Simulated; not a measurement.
The crystal is YF3 (Pnma).

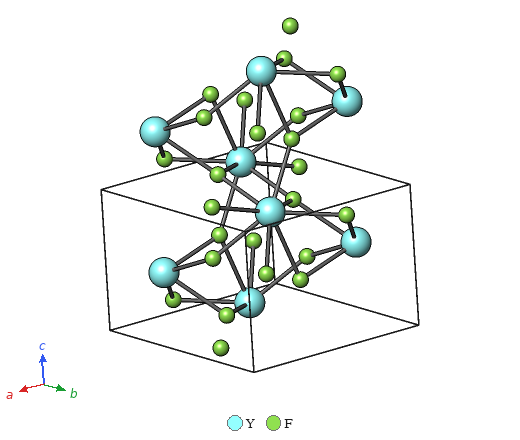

The structure (yttrium teal, fluorine green). Bonds to atoms that aren't drawn are left out. 1×1×2 cells are drawn.

```xyz
16
Lattice="6.3537 0.0000 0.0000 0.0000 6.8545 0.0000 0.0000 0.0000 4.3953" Properties=species:S:1:pos:R:3 pbc="T T T"
Y     2.3337    1.7136    0.2598
Y     0.8431    5.1409    2.4574
Y     5.5106    1.7136    1.9379
Y     4.0200    5.1409    4.1355
F     3.3211    1.7136    2.5976
F     6.2095    5.1409    0.4000
F     0.1442    1.7136    3.9953
F     3.0326    5.1409    1.7977
F     1.0496    0.4407    1.6504
F     2.1272    6.4138    3.8481
F     4.2265    2.9865    0.5472
F     5.3041    3.8680    2.7449
F     5.3041    6.4138    2.7449
F     4.2265    0.4407    0.5472
F     2.1272    3.8680    3.8481
F     1.0496    2.9865    1.6504
```

The cell and positions come from the Crystallography Open Database and are kept as given unless a step says otherwise. PAW set soft_2, made with PBE.

Gaps computed with an electronic-structure code without a self-energy: PBE 7.89 eV, PBE+SOC 7.89 eV, r2SCAN 8.66 eV, HSE06 10.24 eV and PBE0 11.02 eV.

Estimate the G0W0@PBE gap with 2×2×4 mesh, 798 empty bands, screening to 150 eV, default PAW files.

About 11.24 eV: on its mesh the run moves the gap from 7.89 eV by +3.35 eV. A band edge moves to another state on the way. Among the scalar-relativistic levels given, PBE0 is nearest (−0.22 eV). Bands and cutoff are finite, so the gap is not at the basis limit. The miss can reach some tenths of an eV and take either sign; the mesh is an error of its own. The 2×2×4 mesh is coarse for this cell (its supercell is 13 Å along the shortest edge). The RPA ε∞ on it, from the PBE start, is 2.54, 2.59 and 2.67; such meshes misread the long-range screening, most where the gap is narrow. The many-body steps are scalar-relativistic: spin-orbit coupling is not in them.

Measured cost of this study's runs, whether or not they are used above (YF3, 16 atoms), all on 1 × NVIDIA H100 80GB HBM3 (shared by up to 3 runs) with 3 threads of AMD EPYC 7R13 (Zen 3), shared host:

| run | level | k-mesh | cutoff | empty bands | screening cutoff | frequencies | wall time |
| --- | --- | --- | --- | --- | --- | --- | --- |
| SCF and bands | PBE | 4×4×6 | 420 eV | – | – | – | 6.4 s |
| G0W0 | PBE | 2×2×4 | 420 eV | 798 | 150 eV | contour deformation | 23 s |
| SCF and bands | HSE06 | 2×2×4 | 420 eV | – | – | – | 43 s |
| SCF and bands | r2SCAN | 4×4×6 | 500 eV | – | – | – | 6 s |
| SCF and bands | PBE, spin-orbit | 4×4×6 | 420 eV | – | – | – | 9.7 s |
| SCF and bands | PBE0 | 2×2×4 | 420 eV | – | – | – | 28 s |

[Paths, hosts, dates, memory and timing lines, banners, echoed tables and standing remarks are left out of the program output.]

[Logs are printed without paths, hosts, clocks, repeated set-up lines and the standing remarks that a program may print on its own settings, such as how far it seeks lower states.]

[Runs of the session that timed out or met a known fault of the program may be left out.]

[Cells called generated may have been cut or substituted from an entry of the Crystallography Open Database or the Materials Project.]

[Hosts, paths, dates, database ids (printed as entryN), source tags and the programs' standing remarks are cut or masked in the printed files.]
